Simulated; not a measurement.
# Mo_B (0) in a 54-atom cell of BP (F-43m), part 2 of 2

Wanted: the geometry of Mo_B at charge 0 in BP (F-43m), and the states that it brings. We take a cell of 54 host atoms with 1 B taken out and 1 Mo put in.

Plane-wave PAW DFT, r2SCAN; relaxation and single points of a defect supercell.

So far: Set-up; Relaxation, r2SCAN.

### 2. Relaxation, r2SCAN (continued)

Level of this step: plane-wave PAW DFT, r2SCAN; relaxation of all atoms of a defect supercell; PAW set soft_1.

Relaxation path:

| step | energy less that of the first step (eV) | largest force component (eV/Å) |
| --- | --- | --- |
| 1 | 0.0000 | 8.3735 |
| 2 | -5.4846 | 2.5932 |
| 3 | -6.7228 | 0.3711 |
| 4 | -6.7461 | 0.0471 |
| 5 | -6.7468 | 0.0250 |
| 6 | -6.7471 | 0.0170 |

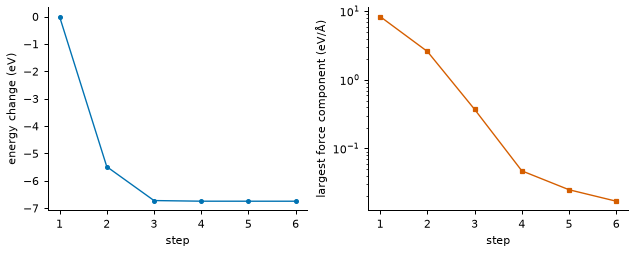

Energy and largest force along the relaxation.

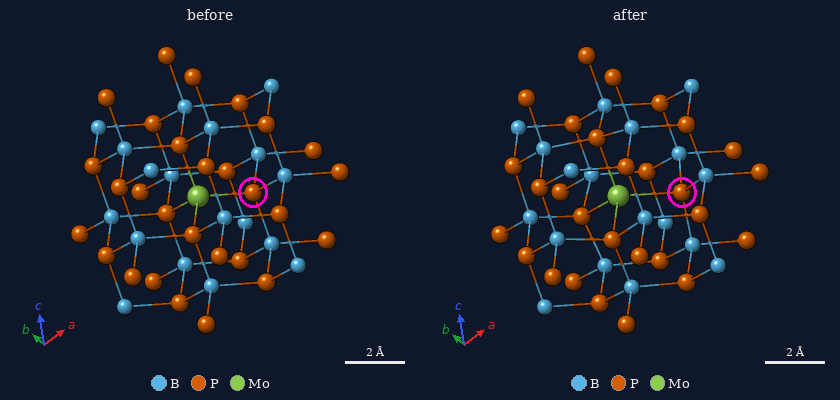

Before and after: the atoms that start within 5 Å of the centre. P40, which moves most, is ringed if it is among them.

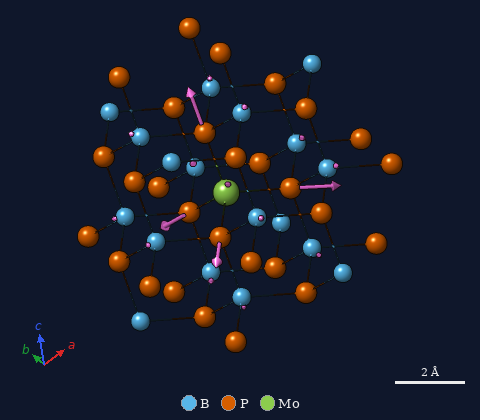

Displacements in the relaxation from the typed sites near the centre, exaggerated, the mean shift taken out; the longest in the cell stands for 0.30 Å.

The atoms that moved most (Å, from the sites as typed, ahead of the random displacement, the mean shift of all atoms taken out):

| atom | dx | dy | dz | length |
| --- | --- | --- | --- | --- |
| P40 | -0.177 | 0.168 | 0.168 | 0.296 |
| P28 | 0.168 | -0.177 | 0.167 | 0.296 |
| P24 | 0.166 | 0.166 | -0.175 | 0.293 |
| P22 | -0.145 | -0.145 | -0.145 | 0.252 |
| B11 | 0.007 | 0.032 | 0.031 | 0.045 |
| B53 | 0.031 | 0.007 | 0.031 | 0.045 |
| B43 | 0.031 | 0.031 | 0.007 | 0.044 |
| B5 | -0.030 | 0.029 | -0.010 | 0.043 |

The largest force component ends at 0.0170 eV/Å, within the tolerance of 0.02 eV/Å. The energy fell by 6.75 eV, counted from the randomly displaced start.

Neighbours of Mo47 at the end:

| atom | distance (Å) |
| --- | --- |
| P40 | 2.246 |
| P28 | 2.246 |
| P24 | 2.247 |
| P22 | 2.254 |
| B11 | 3.220 |
| B53 | 3.220 |
| B43 | 3.222 |
| B9 | 3.247 |
| B51 | 3.248 |
| B5 | 3.250 |
| B35 | 3.250 |
| B37 | 3.252 |
| B25 | 3.252 |
| B45 | 3.275 |
| B41 | 3.277 |
| B29 | 3.277 |

### 3. Single point on the relaxed structure

This run also reports how far each state near the gap is spread, and the spin density at the nuclei.

The input, q0_M3.point/input.yaml:

```yaml
crystal:
  checkpoint: "../q0_M3.relax.run"
  host: checkpoint
basis:
  ecutwfc: 500
  xc_grid: 2
hamiltonian:
  xc: r2scan
  pseudopotentials: { kind: paw, paw: { folder: soft_1 } }
kpoints:
  mp_grid: { grid: [2, 2, 2], shift: [0.5, 0.5, 0.5] }
magnetization:
  spin_polarized: true
  initial_magnetization: 3
  spin_locking: { lock_magnetization: hard }
scf:
  occupations: { method: fixed }
  max_iter: 100
output:
  forces: true
  eigenvalues: true
  charged_corrections:
    epsilon: 9.31
    static_epsilon: 9.42
    defect_position: [0.666667, 0.333333, 0.666667]
  eigenstates: { localisation: true }
  populations: true
  efg: {}
  band_densities: [{ bands: [v1, v1] }, { bands: [c1, c1] }]
  write_density: true
  write_potential: true
  volumetric_format: npy
checkpoint:
  read: "../q0_M3.relax.run"
  write: "../q0_M3.point.run"
  compress: false
  write_wavefunctions: false
  write_every: 100000
```

Command:

```
> dft run input.yaml --threads 4 --pin off --max-ram 7536MiB --backend cpu --events-out ev --progress --plain --runs-dir out
```

Numbers of over 12 decimals in the logs are rounded to 6 here.

Output:

```text
[...]
crystal.checkpoint: the structure is that of <dir>, a `relax` run, at its step 6: its result, under r2scan at a charge of 0 e; 54 atoms read, 1 with a starting moment; crystal.structure_sha256 for this input is
Mo: output.efg is read without spin–orbit coupling, which moves field gradients at and beside such atoms by some per cent and up to a factor of two; PAW files take it under magnetization.noncollinear and magnetization.spin_orbit
[...]
Crystal: 54 atoms, lattice volume = 630.129 Å³
Basis set: ecut = 500 eV, 16049 PW (Γ), exchange–correlation on 144×144×144 points (8 copies of the dense FFT grid, shifted against one another)
Bands: 169, of which v1, the nominal top of the filled ones, is band 114 counted from 1 (113 counted from 0)
Symmetry: 1 space group operations
[...]
k-points: 4 of 8 (time reversal used)
[...]
Stability of the state it starts from, as read at its close in the collinear treatment: not read, because the mixer in use, unlike msr1, does not test its closes by its own steps (another_mixer); its run was given moments
Starting moments: Σ|m| = 3 μB on 1 of 54 sites; this step starts from the density that it was given
[...]
SCF iter   1: F=—  HF=-29555.718399 eV  |F-HF|=—  |Δ(HF+E_count)|=         —  Δρ=1.02e-6 (↑1.02e-6 ↓9.71e-7)  dr2=1.48e-8  dr2_τ=2.46e-10  dr2_m=5.84e-11  M=3.000 μB ∫|m|=3.148 μB  β_m=1.20  ethr=2.06e-11  ⟨swp⟩=3.5  Hψ=3180  notcnv=0
[...]
SCF iter   2: F=-29555.718399 eV  HF=-29555.718399 eV  |F-HF|=6.42e-9  |Δ(HF+E_count)|=   5.37e-9  Δρ=7.60e-7 (↑7.60e-7 ↓7.43e-7)  dr2=8.68e-9  dr2_τ=1.35e-10  dr2_m=6.61e-12  M=3.000 μB ∫|m|=3.148 μB  ethr=6.51e-12  ⟨swp⟩=8.1  Hψ=5983  notcnv=0
SCF 1 converged in 2 iterations: F = -29555.718399 eV  dr2 = 8.68e-9
[...]
this state was not tested for a lower state beside it, because the mixer in use, unlike msr1, does not test its closes by its own steps (another_mixer; see scf.mixing.algorithm and scf.lower_state_search)
SCF converged after 2 iterations
Magnetization: 3.0000 μB (115.0000 up, 112.0000 down)
Absolute magnetization: 3.1513 μB (∫|ρ↑−ρ↓|, with the PAW one-centre terms)
[...]
Per-site moments (μB) at R_I (Å): [(0.000290397, 0.808985), (0.013277, 0.797111), (0.00136114, 0.808993), [... 51 left out ...]
Free energy (F): -29555.718399 eV
[...]
Internal energy: -29555.718399 eV  (E = F + TS)
E sigma→0 (E₀):  -29555.718399 eV
Fermi energy:    11.003012 (↑ 11.361408, ↓ 9.260258) eV
[...]
--- Forces (eV/Å), atoms counted from 1 ---
  atom   1  B     -0.00173412    -0.00051621    -0.00225440
  atom   2  P      0.00293654    -0.00407072    -0.00096230
  [... 19 atoms left out ...]
  atom  22  P     -0.00751895    -0.00257886    -0.00138232
  [... 1 atom left out ...]
  atom  24  P      0.00215688    -0.00161408    -0.00765827
  atom  25  B     -0.00220289    -0.00279107     0.00404005
  [... 2 atoms left out ...]
  atom  28  P     -0.00152111    -0.00806758     0.00336915
  atom  29  B      0.00124858    -0.00352577    -0.00345887
  [... 5 atoms left out ...]
  atom  35  B      0.00064987     0.00013923    -0.00009975
  [... 4 atoms left out ...]
  atom  40  P     -0.00673714    -0.00270479     0.00099754
  [... 4 atoms left out ...]
  atom  45  B      0.00009754    -0.00071252    -0.00393176
  [... 1 atom left out ...]
  atom  47  Mo     0.01662254     0.01705376     0.00760663
  [... 3 atoms left out ...]
  atom  51  B     -0.00087844     0.00053192    -0.00202129
  [... 3 atoms left out ...]
  max |Σ_I F_I| component: 3.60e-3 eV/Å
--- PAW observables at the nuclei: V_zz in 10²¹ V/m², potentials from the cell's mean, atoms counted from 1 ---
  [... 42 lines on atoms farther from the defect left out ...]
  atom  22  P  V_zz =    -3.865632   η = 0.0045   by run symmetry: allowed
            electrostatic potential = -1496.305481 V   contact ρ = 16084.226042 e/Å³   contact ρ_s (e/Å³): all electrons -0.347906, valence -0.303804
  [... 2 lines on atoms farther from the defect left out ...]
  atom  24  P  V_zz =    -4.520593   η = 0.1216   by run symmetry: allowed
[...]
atom  25  B  V_zz =    -0.122927   η = 0.9338   by run symmetry: allowed
[...]
atom  28  P  V_zz =    -4.539823   η = 0.1200   by run symmetry: allowed
[...]
atom  29  B  V_zz =    +0.087638   η = 0.7651   by run symmetry: allowed
[...]
atom  35  B  V_zz =    -0.122330   η = 0.9618   by run symmetry: allowed
[...]
atom  40  P  V_zz =    -4.541153   η = 0.1195   by run symmetry: allowed
[...]
atom  45  B  V_zz =    +0.088709   η = 0.7335   by run symmetry: allowed
[...]
atom  47  Mo V_zz =    +4.430578   η = 0.0360   by run symmetry: allowed
[...]
atom  51  B  V_zz =    -0.122683   η = 0.9606   by run symmetry: allowed
[...]
--- Band table (eV; the first three rows and the last of 8) ---
[...]
[... further k-points left out ...]
--- Löwdin populations: 54 sites ---
  site symbol       q [e]    m [muB]
     0      B      3.6366     0.0018
     1      P      4.2720     0.0340
  [... 19 atoms left out ...]
    21      P      4.4448    -0.0223
  [... 1 atom left out ...]
    23      P      4.4609    -0.0002
    24      B      3.6626     0.0415
  [... 2 atoms left out ...]
    27      P      4.4609     0.0006
    28      B      3.6603     0.0434
  [... 5 atoms left out ...]
    34      B      3.6627     0.0413
  [... 4 atoms left out ...]
    39      P      4.4608     0.0008
  [... 4 atoms left out ...]
    44      B      3.6602     0.0436
  [... 1 atom left out ...]
    46     Mo     13.7183     2.0739
  [... 3 atoms left out ...]
    50      B      3.6626     0.0415
  [... 3 atoms left out ...]
  spilling = 0.008595 (of n_electrons = 227.000000)
--- Band densities, each state counted as filled ---
  window                                       electrons  max residual (eV)  cut levels
  bands: [v1, v1]                    1.000000 + 1.000000             2.3e-5           1
  bands: [c1, c1]                    1.000000 + 1.000000             2.3e-5           0
```

Run time: 68 s. Hardware: 4 threads of Arm Neoverse V1, shared host; peak memory 3.1 GiB.

From eigenstates.tsv, first k-point; energies on the run's zero. The participation number counts the atoms that a state is spread over, of 54; bands count from 0.

| spin | band | energy (eV) | occupation | participation | largest share on | share |
| --- | --- | --- | --- | --- | --- | --- |
| down | 106 | 8.112 | 1.00 | 24.4 | Mo47 | 0.12 |
| down | 107 | 8.517 | 1.00 | 34.6 | Mo47 | 0.10 |
| down | 108 | 8.520 | 1.00 | 34.3 | Mo47 | 0.10 |
| down | 109 | 8.634 | 1.00 | 37.3 | Mo47 | 0.10 |
| down | 110 | 9.260 | 1.00 | 48.3 | Mo47 | 0.05 |
| down | 111 | 9.260 | 1.00 | 48.2 | Mo47 | 0.05 |
| down | 112 | 10.645 | 0.00 | 4.1 | Mo47 | 0.48 |
| down | 113 | 10.646 | 0.00 | 4.1 | Mo47 | 0.48 |
| down | 114 | 11.516 | 0.00 | 45.2 | P22 | 0.05 |
| down | 115 | 11.639 | 0.00 | 45.9 | Mo47 | 0.05 |
| down | 116 | 11.639 | 0.00 | 45.9 | Mo47 | 0.05 |
| up | 109 | 8.530 | 1.00 | 48.0 | Mo47 | 0.06 |
| up | 110 | 8.914 | 1.00 | 4.2 | Mo47 | 0.48 |
| up | 111 | 8.915 | 1.00 | 4.2 | Mo47 | 0.48 |
| up | 112 | 9.197 | 1.00 | 46.5 | Mo47 | 0.05 |
| up | 113 | 9.197 | 1.00 | 46.5 | Mo47 | 0.05 |
| up | 114 | 11.361 | 1.00 | 26.4 | Mo47 | 0.12 |
| up | 115 | 11.538 | 0.00 | 47.5 | P44 | 0.03 |
| up | 116 | 11.539 | 0.00 | 47.6 | P12 | 0.03 |
| up | 117 | 11.700 | 0.00 | 42.0 | Mo47 | 0.07 |
| up | 118 | 11.822 | 0.00 | 45.2 | P46 | 0.03 |
| up | 119 | 11.823 | 0.00 | 45.2 | P30 | 0.03 |

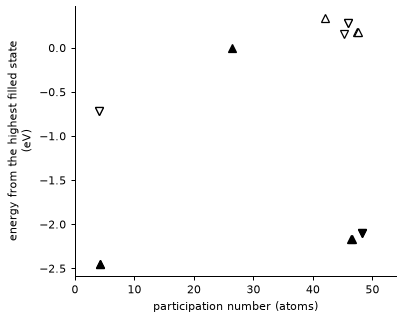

States next to the filling edge at the first k-point: energy against spread. Filled marks are occupied, open marks empty; triangles up and down are the spins.

Under r2SCAN at the first k-point of a 2×2×2 shifted mesh, the highest filled state is spin up, spread over 26 of 54 atoms, and the lowest empty one, 0.72 eV below it, is spin down, spread over 4 of 54 atoms.

Löwdin populations of the atoms near the centre, and their excess over far atoms of the same element, which can also hold differences between inequivalent host sites (the log counts sites from 0):

| atom | distance from the centre (Å) | electrons | excess |
| --- | --- | --- | --- |
| Mo47 | 0.04 | 13.718 | - |
| P22 | 2.22 | 4.445 | 0.160 |
| P28 | 2.25 | 4.461 | 0.176 |
| P24 | 2.26 | 4.461 | 0.176 |
| P40 | 2.27 | 4.461 | 0.176 |
| B29 | 3.24 | 3.660 | 0.022 |
| B35 | 3.24 | 3.663 | 0.025 |
| B51 | 3.24 | 3.663 | 0.024 |

The largest moments in the atoms' spheres: Mo47 1.18, B45 0.02, B41 0.02, B29 0.02, B43 0.02, B53 0.02 μB.

Isotropic hyperfine couplings from the contact spin densities (Fermi contact term with core polarisation, no dipolar part), the largest:

| atom | isotope | distance from the centre (Å) | contact spin density (e/Å³) | A (MHz) |
| --- | --- | --- | --- | --- |
| P16 | 31P | 4.93 | 0.663 | 59.3 |
| P2 | 31P | 4.94 | 0.659 | 59.0 |
| P32 | 31P | 4.94 | 0.659 | 58.9 |
| P24 | 31P | 2.26 | -0.373 | -33.4 |
| P28 | 31P | 2.25 | -0.370 | -33.1 |
| P40 | 31P | 2.27 | -0.369 | -33.1 |
| P22 | 31P | 2.22 | -0.348 | -31.1 |
| P4 | 31P | 4.93 | 0.339 | 30.3 |
| P34 | 31P | 4.94 | 0.339 | 30.3 |
| P20 | 31P | 4.94 | 0.338 | 30.2 |

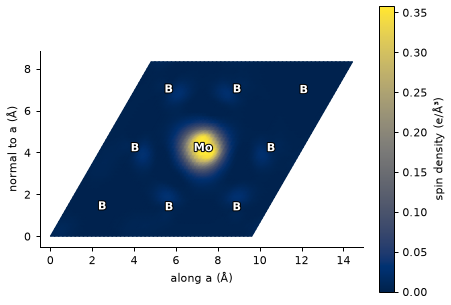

Spin density in the ac plane at fractional y = 0.333, through the centre, with atoms of B and Mo within 0.45 Å of it.

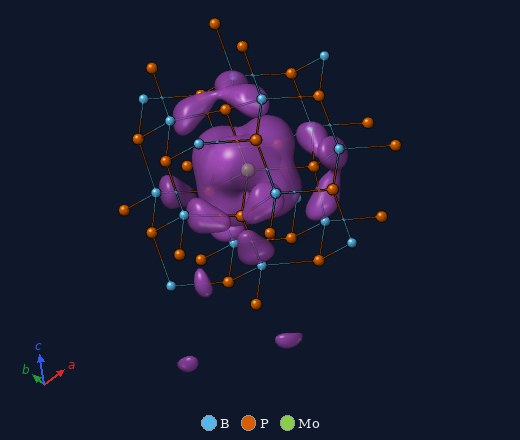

Surface of spin density = 0.014 e/Å³, which holds about 70 % of the integral of its size. Atoms within 5.5 Å of the centre are drawn.

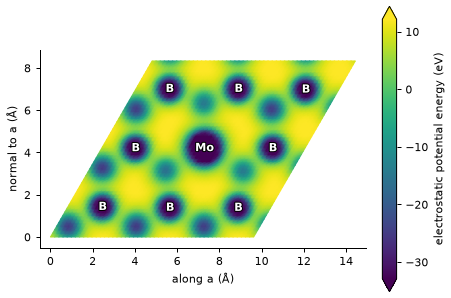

Electrostatic potential energy in the ac plane at fractional y = 0.333, through the centre, with atoms of B and Mo within 0.45 Å of it. With pseudopotentials it is smooth inside the atoms' cores, unlike the true potential.

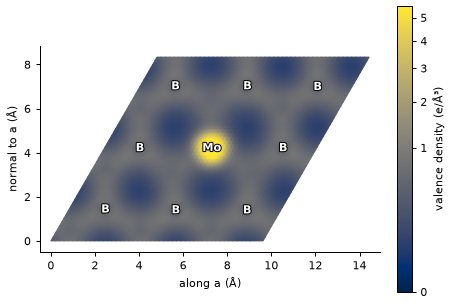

Valence density in the ac plane at fractional y = 0.333, through the centre, with atoms of B and Mo within 0.45 Å of it. It is the smooth field of the valence electrons, not physical close to the nuclei. The colour scale is stretched toward low values.

From the caveats of place-levels on the r2SCAN run of this state at a 2×2×2 shifted mesh, each cut to its opening words:

- charge 0 (3 μB): its moments are held at its close (magnetization.spin_locking), by a field of 0.358 eV a Bohr magneton, and its energy and levels are of the state that this [...]
- charge 0 (3 μB): flagged: stability check not made

### 4. What came out

| Quantity | Value |
| --- | --- |
| charge | 0 |
| total moment | 3.00 μB, locked in the input |
| energy over the lowest state of this charge, uncorrected | 0.68 eV |
| energy gained in the first finished relaxation of this state as set up | 6.75 eV, from the randomly displaced start |
| largest displacement from the ideal sites | 0.30 Å |
| neighbours of Mo47 | P 2.25, P 2.25, P 2.25, P 2.25, B 3.22, B 3.22, B 3.22, B 3.25, B 3.25, B 3.25, B 3.25, B 3.25, B 3.25, B 3.27 Å |
| move of Mo47 off its site | 0.04 Å |
| highest filled state at the first k-point | spin up, spread over 26 of 54 atoms |
| lowest empty state at the first k-point | 0.72 eV below it, spin down, spread over 4 of 54 atoms |

What this shows: At charge 0 the cell relaxes by 6.75 eV from its start (a figure that depends in part on that start) in its first finished relaxation; after the last one (r2SCAN) atoms stand up to 0.30 Å from the ideal sites; at the first k-point the highest filled state is spread over 26 of 54 atoms and the lowest empty one lies 0.72 eV below it. place-levels (r2SCAN) holds charge 0 at 1 μB (lowest) and 3 μB (0.68 eV over the lowest), and puts (+1/0) at 0.51 eV and (0/−1) at 1.23 eV above the valence top, with a gap of 1.41 eV. Another run of this charge, with another spin or start, lies 0.68 eV lower under r2SCAN at a 2×2×2 shifted mesh, so this is not the ground state. The energy fell by 6.747 eV from the randomly displaced start; against the sites as typed, P40 ends farthest off, by 0.30 Å, once the mean shift is taken out. Keep in mind: r2SCAN makes the gap too small and tends to spread out bound carriers.

[Logs are printed without paths, hosts, clocks, repeated set-up lines and the standing remarks that a program may print on its own settings, such as how far it seeks lower states.]

[Hosts, paths, dates, database ids (printed as entryN), source tags and the programs' standing remarks are cut or masked in the printed files.]

[A defect's name tells the site on which it was built; relaxed atoms can leave that site.]

[For some hosts the program warned that the k-mesh of the response run may be too coarse for force constants and the static dielectric constant; such warnings are not shown here.]
